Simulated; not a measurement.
**Charge state −1 of Na_i (8-fold void) in NaCl (Fm-3m)**

Wanted: the geometry of Na_i (8-fold void) at charge −1 in NaCl (Fm-3m), and the states that it brings. We take a cell of 54 host atoms with 1 Na put in.

Main program and level: unnamed code; plane-wave PAW DFT, PBEsol and r2SCAN; relaxation and single points of a defect supercell at fixed charge in a uniform background.

### Step 1. The starting structure

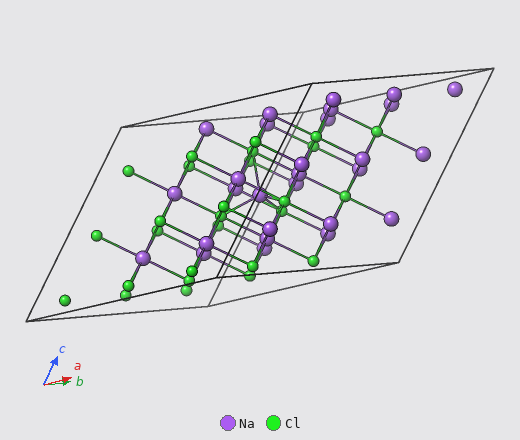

Start, viewed from a free direction; sodium purple, chlorine green. Bonds to atoms that aren't drawn are left out.

The cell holds 55 atoms: 28 Na and 27 Cl. Its edges and angles: a = 11.883 Å, b = 11.883 Å, c = 11.883 Å, α = 60.0°, β = 60.0°, γ = 60.0°. It derives from NaCl (space group Fm-3m). Nearest the centre at fractional (0.250, 0.250, 0.917): Na55 at 0.00 Å, Na25 at 2.43 Å, Cl2 at 2.43 Å, Na19 at 2.43 Å, Na7 at 2.43 Å, Cl12 at 2.43 Å, Cl24 at 2.43 Å, Na29 at 2.43 Å. The cell carries charge −1.

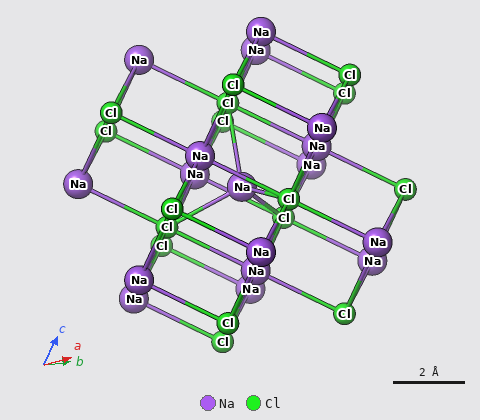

The atoms within 5 Å of the centre.

The host's dielectric constants go in as inputs: 2.56 for the electrons alone, 6.02 with the ions, from a response run on this crystal (DFPT, PBEsol) at that run's own cell.

The cell's shortest repeat is 11.9 Å.

### Step 2. Relaxing the atoms, PBEsol

Each atom starts 0.05 Å or so off its site in a random direction: a symmetric start keeps its symmetry, and would miss off-centre moves and Jahn–Teller distortions. Forces are taken at one point at (¼, ¼, ¼). The cell holds 1 electron more than the neutral one, with a uniform background that keeps it neutral on the whole.

The input, qm1.relax/input.yaml:

```yaml
crystal:
  lattice:
    - [0.0, 8.4028819, 8.4028819]
    - [8.4028819, 0.0, 8.4028819]
    - [8.4028819, 8.4028819, 0.0]
  atoms:
    - { symbol: Na, position: [0.0, 0.0, 0.0] }
    - { symbol: Cl, position: [0.16666667, 0.16666667, 0.16666667] }
    - { symbol: Na, position: [0.0, 0.0, 0.33333333] }
    - { symbol: Cl, position: [0.16666667, 0.16666667, 0.5] }
    - { symbol: Na, position: [0.0, 0.0, 0.66666667] }
    - { symbol: Cl, position: [0.16666667, 0.16666667, 0.83333333] }
    - { symbol: Na, position: [0.0, 0.33333333, 0.0] }
    - { symbol: Cl, position: [0.16666667, 0.5, 0.16666667] }
    - { symbol: Na, position: [0.0, 0.33333333, 0.33333333] }
    - { symbol: Cl, position: [0.16666667, 0.5, 0.5] }
    - { symbol: Na, position: [0.0, 0.33333333, 0.66666667] }
    - { symbol: Cl, position: [0.16666667, 0.5, 0.83333333] }
    - { symbol: Na, position: [0.0, 0.66666667, 0.0] }
    - { symbol: Cl, position: [0.16666667, 0.83333333, 0.16666667] }
    - { symbol: Na, position: [0.0, 0.66666667, 0.33333333] }
    - { symbol: Cl, position: [0.16666667, 0.83333333, 0.5] }
    - { symbol: Na, position: [0.0, 0.66666667, 0.66666667] }
    - { symbol: Cl, position: [0.16666667, 0.83333333, 0.83333333] }
    - { symbol: Na, position: [0.33333333, 0.0, 0.0] }
    - { symbol: Cl, position: [0.5, 0.16666667, 0.16666667] }
    - { symbol: Na, position: [0.33333333, 0.0, 0.33333333] }
    - { symbol: Cl, position: [0.5, 0.16666667, 0.5] }
    - { symbol: Na, position: [0.33333333, 0.0, 0.66666667] }
    - { symbol: Cl, position: [0.5, 0.16666667, 0.83333333] }
    - { symbol: Na, position: [0.33333333, 0.33333333, 0.0] }
    - { symbol: Cl, position: [0.5, 0.5, 0.16666667] }
    - { symbol: Na, position: [0.33333333, 0.33333333, 0.33333333] }
    - { symbol: Cl, position: [0.5, 0.5, 0.5] }
    - { symbol: Na, position: [0.33333333, 0.33333333, 0.66666667] }
    - { symbol: Cl, position: [0.5, 0.5, 0.83333333] }
    - { symbol: Na, position: [0.33333333, 0.66666667, 0.0] }
    - { symbol: Cl, position: [0.5, 0.83333333, 0.16666667] }
    - { symbol: Na, position: [0.33333333, 0.66666667, 0.33333333] }
    - { symbol: Cl, position: [0.5, 0.83333333, 0.5] }
    - { symbol: Na, position: [0.33333333, 0.66666667, 0.66666667] }
    - { symbol: Cl, position: [0.5, 0.83333333, 0.83333333] }
    - { symbol: Na, position: [0.66666667, 0.0, 0.0] }
    - { symbol: Cl, position: [0.83333333, 0.16666667, 0.16666667] }
    - { symbol: Na, position: [0.66666667, 0.0, 0.33333333] }
    - { symbol: Cl, position: [0.83333333, 0.16666667, 0.5] }
    - { symbol: Na, position: [0.66666667, 0.0, 0.66666667] }
    - { symbol: Cl, position: [0.83333333, 0.16666667, 0.83333333] }
    - { symbol: Na, position: [0.66666667, 0.33333333, 0.0] }
    - { symbol: Cl, position: [0.83333333, 0.5, 0.16666667] }
    - { symbol: Na, position: [0.66666667, 0.33333333, 0.33333333] }
    - { symbol: Cl, position: [0.83333333, 0.5, 0.5] }
    - { symbol: Na, position: [0.66666667, 0.33333333, 0.66666667] }
    - { symbol: Cl, position: [0.83333333, 0.5, 0.83333333] }
    - { symbol: Na, position: [0.66666667, 0.66666667, 0.0] }
    - { symbol: Cl, position: [0.83333333, 0.83333333, 0.16666667] }
    - { symbol: Na, position: [0.66666667, 0.66666667, 0.33333333] }
    - { symbol: Cl, position: [0.83333333, 0.83333333, 0.5] }
    - { symbol: Na, position: [0.66666667, 0.66666667, 0.66666667] }
    - { symbol: Cl, position: [0.83333333, 0.83333333, 0.83333333] }
    - { symbol: Na, position: [0.25, 0.25, 0.916667] }
  host:
    repeats: [3, 3, 3]
    atoms:
      - { symbol: Na, position: [0.0, 0.0, 0.0] }
      - { symbol: Cl, position: [0.5, 0.5, 0.5] }
total_charge: -1
basis:
  ecutwfc: 420
  xc_grid: 2
hamiltonian:
  xc: pbesol
  pseudopotentials: { kind: paw, paw: { folder: soft_1 }, xc_functional: pbe }
kpoints:
  mp_grid: { grid: [1, 1, 1], shift: [0.25, 0.25, 0.25] }
scf:
  occupations: { method: fixed }
  max_iter: 80
output:
  forces: true
  charged_corrections:
    epsilon: 2.56
    static_epsilon: 6.02
    defect_position: [0.25, 0.25, 0.916667]
relax:
  f_tol: 0.02
  max_steps: 80
  random_displacement: { amplitude: 0.05, seed: 8462 }
checkpoint:
  write: "../qm1.relax.run"
  compress: false
  write_wavefunctions: true
  write_every: 100000
```

Started as:

```sh
> dft run input.yaml --threads 4 --pin off --max-ram 7536MiB --backend cpu --events-out ev --progress --plain --runs-dir out
```

Numbers of over 12 decimals in the logs are rounded to 6 here.

Output:

```text
[... repeated set-up lines and file paths are left out, and long positions are rounded to six places ...]
Engine: dft, aarch64-unknown-linux-gnu
Pseudopotentials: kind: paw
Pseudopotential: Na, paw, valence charge 9, recommended cutoff 420 eV (normal), soft_1/Na.paw
Pseudopotential: Cl, paw, valence charge 7, recommended cutoff 420 eV (normal), soft_1/Cl.paw
Functional definition: PBEsol
  exchange = pbesol_x
  correlation = pbesol_c
Crystal: 55 atoms, lattice volume = 1186.628 Å³
Basis set: ecut = 420 eV, 23289 PW (Γ), exchange–correlation on 160×160×160 points (8 copies of the dense FFT grid, shifted against one another)
Bands: 276, of which v1, the nominal top of the filled ones, is band 221 counted from 1 (220 counted from 0)
Symmetry: 1 space group operations
k-points: 1
Non-local potential: Na, projectors of the file, l = 0: 3, l = 1: 2, l = 2: 1
Non-local potential: Cl, projectors of the file, l = 0: 2, l = 1: 2, l = 2: 1
PAW form: soft (Blöchl's): semilocal exchange-correlation on the pseudo side does not see the compensation charge
PAW frozen core: Na, regenerated for the run's functional, and the local potential with it (the file was generated under x = pbe(κ = 0.804, μ = 0.219515), c = pbe(β = 0.066725))
PAW frozen core: Cl, regenerated for the run's functional, and the local potential with it (the file was generated under x = pbe(κ = 0.804, μ = 0.219515), c = pbe(β = 0.066725))
PAW one-centre angular grid: Na, 110 points (default); XC on 64 Gauss nodes
PAW one-centre angular grid: Cl, 110 points (default); XC on 64 Gauss nodes
Initial density: superposition of atomic densities (chi_scale 0.1, normalization cell, long waves kept (reshape's long-wave potential 0.25 eV rms))
Initial wavefunctions: pseudopotential atomic-orbital guess
Functional: x = pbesol(κ = 0.804, μ = 0.123457), c = pbesol(β = 0.046)
SCF iter   1: F=—  HF=-70080.295384 eV  |F-HF|=—  |Δ(HF+E_count)|=         —  Δρ=7.17e-2  dr2=5.86e1  ethr=3.10e-3  ⟨swp⟩=6.0  Hψ=802  notcnv=0  defer=51
preconditioner: auto → Resta (q_TF=auto, 2.314 Å⁻¹)  ε∞=3.6  [insulator: Δε(μ)=1.234 eV  Ē_g=8.571 eV  n_scr=258 (ndim 8)  ℏωp=13.8 eV  f_vac=0.000  ε∞_Penn≈3.6]
SCF iter   2: F=—  HF=-70057.104697 eV  |F-HF|=—  |Δ(HF+E_count)|=    2.32e1  Δρ=2.35e-2  dr2=8.78e0  ethr=3.10e-3  ⟨swp⟩=4.0  Hψ=528  notcnv=0  defer=51
SCF iter   3: F=—  HF=-70053.570807 eV  |F-HF|=—  |Δ(HF+E_count)|=    3.53e0  Δρ=7.49e-3  dr2=9.00e-1  ethr=1.99e-3  ⟨swp⟩=3.0  Hψ=491  notcnv=0  defer=51
SCF iter   4: F=—  HF=-70053.236180 eV  |F-HF|=—  |Δ(HF+E_count)|=   3.35e-1  Δρ=1.42e-3  dr2=2.42e-2  ethr=2.04e-4  ⟨swp⟩=4.0  Hψ=341  notcnv=0  defer=53
SCF iter   5: F=—  HF=-70053.243515 eV  |F-HF|=—  |Δ(HF+E_count)|=   7.33e-3  Δρ=4.38e-4  dr2=2.64e-3  ethr=5.48e-6  ⟨swp⟩=3.0  Hψ=420  notcnv=0  defer=53
SCF iter   6: F=—  HF=-70053.246676 eV  |F-HF|=—  |Δ(HF+E_count)|=   3.16e-3  Δρ=9.22e-5  dr2=1.29e-4  ethr=5.98e-7  ⟨swp⟩=2.0  Hψ=387  notcnv=0  defer=53
SCF iter   7: F=-70053.246749 eV  HF=-70053.246749 eV  |F-HF|=3.45e-7  |Δ(HF+E_count)|=   7.35e-5  Δρ=2.72e-5  dr2=9.83e-6  ethr=2.26e-9  ⟨swp⟩=4.0  Hψ=1109  notcnv=0
SCF 1 converged in 7 iterations: F = -70053.246749 eV  dr2 = 9.83e-6
  greatest PAW one-centre occupation: 0.999 electrons in one spin orbital (limit 2), on the Na atom at site 54 (counted from 0), in its partial waves of l = 0
relax step   1: F+E_penalty+E_count = -70053.24674896 eV  Δ(F+E_penalty+E_count) = +0.000e0 eV  max|allowed force component| = 9.131e-1 eV/Å  Δτ_max = 0.0000 Å  (7 SCF iters, dr2 threshold 1.00e-5 eV, accepted)
[... the SCF cycles and remarks between the steps are left out from here to the last step ...]
relax step   2: F+E_penalty+E_count = -70054.05492935 eV  Δ(F+E_penalty+E_count) = -8.082e-1 eV  max|allowed force component| = 5.483e-1 eV/Å  Δτ_max = 0.1318 Å  (5 SCF iters, dr2 threshold 5.21e-5 eV, accepted)
relax step   3: F+E_penalty+E_count = -70054.50988975 eV  Δ(F+E_penalty+E_count) = -4.550e-1 eV  max|allowed force component| = 1.708e-1 eV/Å  Δτ_max = 0.2000 Å  (6 SCF iters, dr2 threshold 1.88e-5 eV, accepted)
relax step   4: F+E_penalty+E_count = -70054.57291142 eV  Δ(F+E_penalty+E_count) = -6.302e-2 eV  max|allowed force component| = 4.196e-2 eV/Å  Δτ_max = 0.0881 Å  (6 SCF iters, dr2 threshold 2.83e-6 eV, accepted)
SCF iter   1: F=—  HF=-70054.583717 eV  |F-HF|=—  |Δ(HF+E_count)|=         —  Δρ=1.31e-3  dr2=1.67e-2  ethr=3.48e-5  ⟨swp⟩=5.0  Hψ=649  notcnv=0  defer=53
SCF iter   2: F=—  HF=-70054.578310 eV  |F-HF|=—  |Δ(HF+E_count)|=   5.41e-3  Δρ=6.69e-4  dr2=4.03e-3  ethr=3.78e-6  ⟨swp⟩=2.0  Hψ=487  notcnv=0  defer=53
SCF iter   3: F=—  HF=-70054.576518 eV  |F-HF|=—  |Δ(HF+E_count)|=   1.79e-3  Δρ=5.55e-5  dr2=4.36e-5  ethr=9.13e-7  ⟨swp⟩=2.0  Hψ=451  notcnv=0  defer=53
SCF iter   4: F=—  HF=-70054.577418 eV  |F-HF|=—  |Δ(HF+E_count)|=   9.00e-4  Δρ=1.47e-5  dr2=3.39e-6  ethr=9.86e-9  ⟨swp⟩=2.0  Hψ=449  notcnv=0  defer=50
SCF iter   5: F=—  HF=-70054.577418 eV  |F-HF|=—  |Δ(HF+E_count)|=   3.10e-7  Δρ=4.75e-6  dr2=3.10e-7  ethr=7.66e-10  ⟨swp⟩=2.0  Hψ=449  notcnv=0  defer=50
SCF iter   6: F=-70054.577418 eV  HF=-70054.577418 eV  |F-HF|=3.07e-9  |Δ(HF+E_count)|=   1.50e-7  Δρ=1.14e-6  dr2=1.67e-8  ethr=2.26e-11  ⟨swp⟩=5.0  Hψ=913  notcnv=0
SCF 5 converged in 6 iterations: F = -70054.577418 eV  dr2 = 1.67e-8
relax step   5: F+E_penalty+E_count = -70054.57741811 eV  Δ(F+E_penalty+E_count) = -4.507e-3 eV  max|allowed force component| = 2.962e-3 eV/Å  Δτ_max = 0.0324 Å  (6 SCF iters, accepted)
NSCF: frozen V_eff on 1 k-points
the band table was solved once a step of the walk had ended and its energy, with any forces and stress, was formed, with the checks that follow a solve (1293 applications of the Hamiltonian). They found nothing against the state; [...]
SCF converged after 6 iterations
Free energy (F): -70054.577418 eV
Harris-Foulkes:  -70054.577418 eV  (|F-HF|=3.07e-9)
Internal energy: -70054.577418 eV  (E = F + TS)
E sigma→0 (E₀):  -70054.577418 eV
Fermi energy:    6.356081 eV
--- Per-component energies (eV) ---
  E_band       = -6429.136969
  E_kinetic    = 7335.276832
  E_local      = -46373.712857  (includes V_loc(G=0)·N_el)
  E_nonlocal   = 8665.932235
  E_hartree    = 15628.901348
  E_xc         = -3923.239256
  E_vxc        = -4492.787829  (∫ρ·V_xc dr)
  E_paw        = -25263.652680  (= ΣΔE_a)
  E_vpaw       = -2821.657065  (= ΣTr[D̂ρ^β])
  E_aug_tail   = 0.003664  (compensation charges beyond the density's cutoff)
  E_ewald      = -26127.735799
  E_core_change = 3.649096  (= ΣΔE_core)
  E_smearing   = -0.000000  (= −TS)
  E_closure    = 0.000000  (closes the sum)
  E_deformation_potential = -10.403806  (in the stress; not in F)
  Σ components = -70054.577418   (vs F -70054.577418, Δ=0.00e0)
--- Forces (eV/Å), atoms counted from 1 ---
  atom   1  Na    -0.00017721    -0.00042954    -0.00031635
  atom   2  Cl    -0.00192021    -0.00249379     0.00186678
  [... 3 atoms left out ...]
  atom   6  Cl     0.00266198     0.00294515     0.00273040
  atom   7  Na     0.00269142    -0.00269710    -0.00277863
  [... 4 atoms left out ...]
  atom  12  Cl    -0.00211188     0.00296194    -0.00222523
  [... 6 atoms left out ...]
  atom  19  Na    -0.00295474     0.00265172    -0.00287602
  atom  20  Cl    -0.00006039    -0.00054812     0.00010517
  [... 3 atoms left out ...]
  atom  24  Cl     0.00232462    -0.00280639    -0.00184347
  atom  25  Na     0.00239583     0.00251952     0.00254698
  [... 3 atoms left out ...]
  atom  29  Na    -0.00289805    -0.00287448     0.00269675
  [... 25 atoms left out ...]
  atom  55  Na     0.00017411     0.00044480    -0.00019601
  max |Σ_I F_I| component: 8.91e-6 eV/Å
--- Charged-cell corrections in eV (Makov–Payne, q = -1.000 e, ε = 6.020) ---
  F (periodic)     = -70054.577418  (uncorrected; the corrections below are reported, never added to it)
  E_corr1          = +0.326282  (monopole, q²α_M/2εL)
  F Makov-Payne    = -70054.251136  (F + E_corr1; no measured alignment; for a localised charge, not one spread in a band: unchecked)
  no potential alignment in this run, which stands beside a crystal: run the host's input off dft write-host-input, and read the two finished runs by dft place-levels (neither reads a slab, a wire or a sheet, whose cell leaves a vacuum)
--- Band table (eV) ---
  k-point 0: bands = ["-47.8502", "-47.6069", "-47.6034", "-47.6030", [... 268 left out ...] "11.0125", "11.0466", "11.1594", "11.1746"]
--- Relaxed structure (5 steps of the walk, 5 accepted, 0 SCFs on fresh bases) ---
  F+E_penalty+E_count = -70054.57741811 eV   max|allowed force component| = 2.962e-3 eV/Å
  atoms:
    - { symbol: Na, position: [-0.002222, -0.002352, 0.000632] }
    - { symbol: Cl, position: [0.163351, 0.163125, 0.176637] }
    [... 3 atoms left out ...]
    - { symbol: Cl, position: [0.162913, 0.162886, 0.828753] }
    - { symbol: Na, position: [-0.044373, 0.348302, 0.014176] }
    [... 4 atoms left out ...]
    - { symbol: Cl, position: [0.163155, 0.510884, 0.828958] }
    [... 6 atoms left out ...]
    - { symbol: Na, position: [0.348423, -0.044404, 0.014236] }
    - { symbol: Cl, position: [0.504446, 0.162369, 0.170282] }
    [... 3 atoms left out ...]
    - { symbol: Cl, position: [0.510908, 0.163024, 0.829173] }
    - { symbol: Na, position: [0.348024, 0.347852, 0.013936] }
    [... 3 atoms left out ...]
    - { symbol: Na, position: [0.348370, 0.348356, 0.621388] }
    [... 25 atoms left out ...]
    - { symbol: Na, position: [0.249867, 0.249864, 0.915576] }
```

The job ended after 51 s (4 threads of Arm Neoverse V2, shared host; peak memory 2 GiB; 3.2 min of CPU time).

The steps of the relaxation:

| step | energy less that of the first step (eV) | largest force component (eV/Å) |
| --- | --- | --- |
| 1 | 0.0000 | 0.9131 |
| 2 | -0.8082 | 0.5483 |
| 3 | -1.2631 | 0.1708 |
| 4 | -1.3262 | 0.0420 |
| 5 | -1.3307 | 0.0030 |

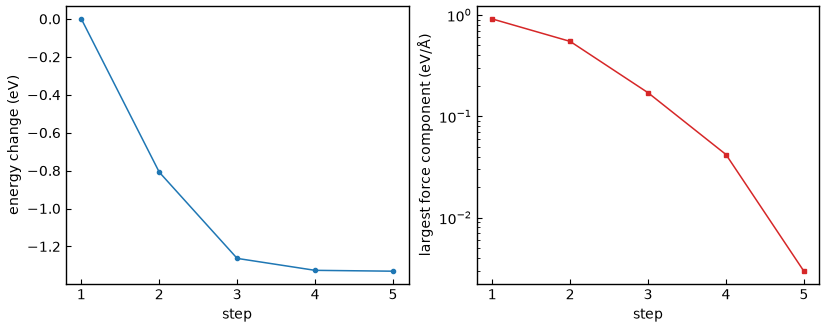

Energy and largest force along the relaxation.

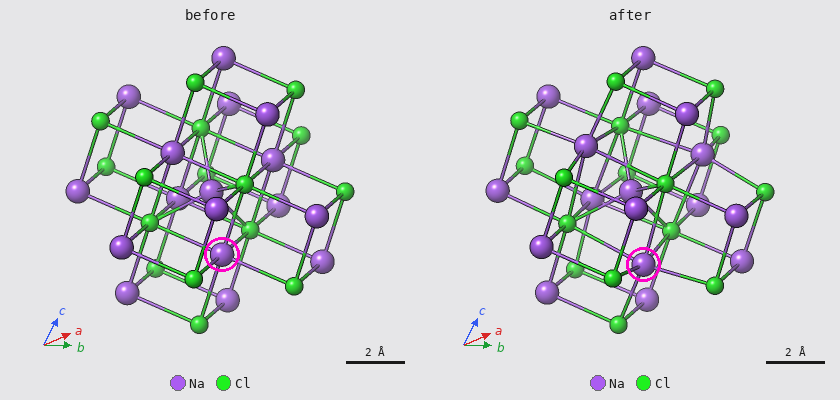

Before and after: the atoms that start within 5 Å of the centre. Na29, which moves most, is ringed if it is among them.

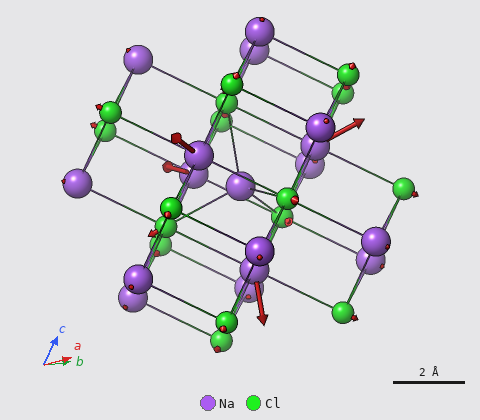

Displacements in the relaxation from the typed sites near the centre, exaggerated, the mean shift taken out; the longest in the cell stands for 0.43 Å.

The atoms that moved most (Å, from the sites as typed, ahead of the random displacement, the mean shift of all atoms taken out):

| atom | dx | dy | dz | length |
| --- | --- | --- | --- | --- |
| Na29 | -0.248 | -0.249 | 0.251 | 0.432 |
| Na7 | 0.251 | -0.249 | -0.248 | 0.432 |
| Na19 | -0.248 | 0.252 | -0.247 | 0.431 |
| Na25 | 0.245 | 0.246 | 0.244 | 0.424 |
| Cl6 | -0.064 | -0.065 | -0.064 | 0.112 |
| Cl12 | 0.061 | -0.061 | 0.061 | 0.105 |
| Cl24 | -0.060 | 0.062 | 0.060 | 0.105 |
| Cl2 | 0.060 | 0.061 | -0.059 | 0.104 |

The largest force component ends at 0.0030 eV/Å, within the tolerance of 0.02 eV/Å. The energy fell by 1.33 eV, counted from the randomly displaced start.

Neighbours of Na55 at the end:

| atom | distance (Å) |
| --- | --- |
| Cl6 | 2.530 |
| Cl12 | 2.533 |
| Cl24 | 2.533 |
| Cl2 | 2.533 |
| Na29 | 2.854 |
| Na7 | 2.855 |
| Na19 | 2.855 |
| Na25 | 2.858 |

(Continued in part 2 of 2.)

[Logs are printed without paths, hosts, clocks, repeated set-up lines and the standing remarks that a program may print on its own settings, such as how far it seeks lower states.]

[Hosts, paths, dates, database ids (printed as entryN), source tags and the programs' standing remarks are cut or masked in the printed files.]

[A defect's name tells the site on which it was built; relaxed atoms can leave that site.]

[For some hosts the program warned that the k-mesh of the response run may be too coarse for force constants and the static dielectric constant; such warnings are not shown here.]
